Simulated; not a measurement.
# Magnetic state of CoC4N6 from several starts, part 2 of 2

Aim: find out whether CoC4N6 carries moments, and which collinear order costs least.

Plane-wave spin-polarised DFT; first run at PBEsol with U = 3.5 eV on Co d; each input names its own settings.

So far. Step 2 (Start 1: ferro ++): The run ends ferromagnetic, with moments up to 2.56 μB.

### Step 3. Run 2 (antiferro +−)

Level of this step: PBEsol with U = 3.5 eV on Co d; plane-wave spin-polarised DFT, collinear, default PAW files, self-consistent single point.

Now an order with opposed moments, at the same cutoff and smearing.

To compare like with like, the orbital state of the lowest run so far is carried over.

File input.yaml:

```yaml
crystal:
  lattice:
    - [5.9748, 0.0, 0.0]
    - [0.0, 7.0433, 0.0]
    - [0.0, 0.0, 7.4039]
  atoms:
    - { symbol: Co, position: [0.0, 0.0, 0.0], spin: 3.0 }
    - { symbol: Co, position: [0.5, 0.5, 0.5], spin: -3.0 }
    - { symbol: C, position: [0.2644, 0.8481, 0.6526] }
    - { symbol: C, position: [0.7356, 0.1519, 0.6526] }
    - { symbol: C, position: [0.2356, 0.3481, 0.8474] }
    - { symbol: C, position: [0.7644, 0.6519, 0.8474] }
    - { symbol: C, position: [0.7356, 0.1519, 0.3474] }
    - { symbol: C, position: [0.2644, 0.8481, 0.3474] }
    - { symbol: C, position: [0.7644, 0.6519, 0.1526] }
    - { symbol: C, position: [0.2356, 0.3481, 0.1526] }
    - { symbol: "N", position: [0.2089, 0.9047, 0.7921] }
    - { symbol: "N", position: [0.7911, 0.0953, 0.7921] }
    - { symbol: "N", position: [0.2911, 0.4047, 0.7079] }
    - { symbol: "N", position: [0.7089, 0.5953, 0.7079] }
    - { symbol: "N", position: [0.7911, 0.0953, 0.2079] }
    - { symbol: "N", position: [0.2089, 0.9047, 0.2079] }
    - { symbol: "N", position: [0.7089, 0.5953, 0.2921] }
    - { symbol: "N", position: [0.2911, 0.4047, 0.2921] }
    - { symbol: "N", position: [0.162, 0.2725, 0.0] }
    - { symbol: "N", position: [0.838, 0.7275, 0.0] }
    - { symbol: "N", position: [0.338, 0.7725, 0.5] }
    - { symbol: "N", position: [0.662, 0.2275, 0.5] }
magnetization:
  spin_polarized: true
kpoints:
  mp_grid: { grid: [6, 6, 4] }
hamiltonian:
  xc: pbesol
  hubbard:
    occupation_matrices:
      a0_more:
        matrix:
          - [0.9853, 0.0, 0.0, -0.0021, -0.0001]
          - [0.0, 0.9931, 0.0002, 0.0, 0.0]
          - [0.0, 0.0002, 0.9895, 0.0, 0.0]
          - [-0.0021, 0.0, 0.0, 0.9949, 0.0014]
          - [-0.0001, 0.0, 0.0, 0.0014, 0.9917]
      a0_less:
        matrix:
          - [0.5195, 0.0, 0.0, -0.0102, 0.4127]
          - [0.0, 0.4034, 0.3754, 0.0, 0.0]
          - [0.0, 0.3754, 0.7356, 0.0, 0.0]
          - [-0.0102, 0.0, 0.0, 0.0753, -0.0788]
          - [0.4127, 0.0, 0.0, -0.0788, 0.5905]
      a1_more:
        matrix:
          - [0.9853, 0.0, 0.0, -0.0021, 0.0001]
          - [0.0, 0.9931, -0.0002, 0.0, 0.0]
          - [0.0, -0.0002, 0.9895, 0.0, 0.0]
          - [-0.0021, 0.0, 0.0, 0.9949, -0.0014]
          - [0.0001, 0.0, 0.0, -0.0014, 0.9917]
      a1_less:
        matrix:
          - [0.5195, 0.0, 0.0, -0.0102, -0.4127]
          - [0.0, 0.4034, -0.3754, 0.0, 0.0]
          - [0.0, -0.3754, 0.7356, 0.0, 0.0]
          - [-0.0102, 0.0, 0.0, 0.0753, 0.0788]
          - [-0.4127, 0.0, 0.0, 0.0788, 0.5905]
    sites:
      - { site: 0, l: d, u_eff: 3.5, starting_ns: [{ spin: up, occupation_matrix: a0_more }, { spin: down, occupation_matrix: a0_less }] }
      - { site: 1, l: d, u_eff: 3.5, starting_ns: [{ spin: up, occupation_matrix: a1_less }, { spin: down, occupation_matrix: a1_more }] }
    projectors: ortho-atomic
scf:
  occupations: { method: fermi_dirac, width: 0.05 }
  lower_state_search: "off"
checkpoint:
  write: ground.run
  compress: false
  write_wavefunctions: false
  write_every: 100000
```

On the command line:

```console
$ dft run input.yaml --threads 16 --pin off --max-ram 30720MiB --backend cpu --events-out ev --progress --plain --runs-dir out
```

Numbers of over 12 decimals in the logs are rounded to 6 here.

Log:

```text
[...]
Crystal: 22 atoms, lattice volume = 311.573 Å³
Basis set: ecut = 420 eV, 6093 PW (Γ)
Bands: 88, of which v1, the nominal top of the filled ones, is band 63 counted from 1 (62 counted from 0)
Symmetry: 4 space group operations
[...]
k-points: 60 of 144
[...]
Starting moments: Σ|m| = 6 μB on 2 of 22 sites
Starting magnetic order: altermagnet, d-wave, planar spin-momentum locking; spin-degenerate planes through Γ normal to [0 1 0], [1 0 0] of the run's lattice
[...]
SCF iter   1: F=—  HF=-16707.664509 eV  |F-HF|=—  |Δ(HF+E_count)|=         —  Δρ=9.55e-2 (↑9.55e-2 ↓9.55e-2)  dr2=9.80e1  dr2_m=4.48e0  M=-0.000 μB ∫|m|=4.189 μB  β_m=0.30  ethr=3.10e-3  ⟨swp⟩=6.0  Hψ=48590  notcnv=0  defer=7
[...]
SCF iter  16: F=-16690.219118 eV  HF=-16690.219118 eV  |F-HF|=6.64e-8  |Δ(HF+E_count)|=   6.67e-7  Δρ=2.51e-6 (↑2.51e-6 ↓2.47e-6)  dr2=2.56e-8  dr2_m=7.03e-9  M=0.000 μB ∫|m|=5.917 μB  ethr=7.94e-11  ⟨swp⟩=3.0  Hψ=23790  notcnv=0
SCF 1 converged in 16 iterations: F = -16690.219118 eV  dr2 = 2.56e-8
[...]
SCF converged after 16 iterations
Magnetization: 0.0000 μB (63.0000 up, 63.0000 down)
Absolute magnetization: 5.9167 μB (∫|ρ↑−ρ↓|, with the PAW one-centre terms)
[...]
Per-site moments (μB) at R_I (Å): [(2.561570, 0.863076), (-2.561568, 0.863076), (0.00313025, 0.476727), (0.00313025, 0.476727), (-0.00313029, 0.476727), (-0.00313029, 0.476727), (0.00313025, 0.476727), (0.00313025, 0.476727), (-0.00313029, 0.476727), (-0.00313029, 0.476727), (0.010889, 0.476727), (0.010889, 0.476727), (-0.010889, 0.476727), (-0.010889, 0.476727), (0.010889, 0.476727), (0.010889, 0.476727), (-0.010889, 0.476727), (-0.010889, 0.476727), (0.015592, 0.546221), (0.015592, 0.546221), (-0.015593, 0.546221), (-0.015593, 0.546221)]
Free energy (F): -16690.219118 eV
[...]
Internal energy: -16690.219118 eV  (E = F + TS)
E sigma→0 (E₀):  -16690.219118 eV
Fermi energy:    2.918446 eV
[...]
--- Specified on-site occupations, and those of the state reported ---
  electrons in the specified blocks: 14.5576 specified, 14.5560 found
  site 1 (l=d) ↑: largest change of an orbital's occupation 0.0061; electrons 2.3243 specified, 2.3245 found; spectral distance 0.0029
  site 0 (l=d) ↓: largest change of an orbital's occupation 0.0061; electrons 2.3243 specified, 2.3245 found; spectral distance 0.0029
[...]
Occupation matrices written to <dir>
```

The job ended after 35 s (16 threads of Arm Neoverse V1, shared host; peak memory 4.5 GiB).

Site moment by atom:

```tsv
atom	site moment (μB)
Co1	2.56
Co2	-2.56
C3	0.00
C4	0.00
C5	0.00
C6	0.00
C7	0.00
C8	0.00
C9	0.00
C10	0.00
N11	0.01
N12	0.01
N13	-0.01
N14	-0.01
N15	0.01
N16	0.01
N17	-0.01
N18	-0.01
N19	0.02
N20	0.02
N21	-0.02
N22	-0.02
```

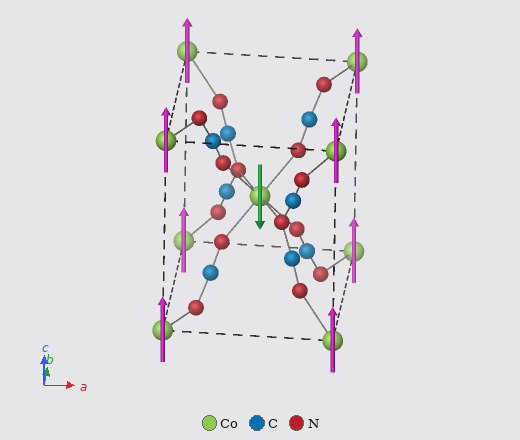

Site moment as arrows, the longest 2.56 μB. Up and down stand for the sign. Arrows give size and sign along the axis of quantisation, drawn up and down the page. The two directions have two colours. Some periodic images of atoms are drawn too.

The run ends antiferromagnetic, with moments up to 2.56 μB, 0.371 meV an atom above the first run in free energy.

### Step 4. The states side by side

Lowest of the starts tried; no proof of the ground state. Ranking, by row:

```tsv
typed order	final state	order kept	energy over the lowest (meV an atom)	energy (meV a magnetic atom)	largest moment (μB)	net moment (μB a cell)	atoms
ferro ++	ferromagnetic	yes	0	0	2.564	6	22
antiferro +-	antiferromagnetic	yes	0.371	4.082	2.562	0	22
```

### Step 5. What came out

* lowest state found: ferromagnetic (typed ferro ++)
* largest site moment in that state: 2.56 μB
* net moment a cell in that state: 6 μB
* next state: antiferromagnetic, 4.08 meV a magnetic atom higher

**Reading.** Of the runs that finished, the ferromagnetic state from the start «ferro ++» lies lowest, with moments up to 2.56 μB, 4.1 meV a magnetic atom below the next, an antiferromagnetic state. The moments on Co change by no more than 1 % between the orders, so they keep their size.

**Limits.** Only 2 distinct collinear end states were compared; further patterns, canted and longer-period orders are not in the ranking. The cell is a database entry; whether it is the phase that this substance takes at low temperature was not checked, so the results belong to this structure alone.

[Logs and program files are shortened in this print: banners, set-up blocks, solver, clock and traceback lines can be left out without a mark of their own.]

[Logs are printed without paths, hosts, clocks, repeated set-up lines and the standing remarks that a program may print on its own settings, such as how far it seeks lower states.]

[Hosts, paths, dates, database ids (printed as entryN), source tags and the programs' standing remarks are cut or masked in the printed files.]

[Where a cell is said to come from a database of computed structures, the database is the Materials Project.]
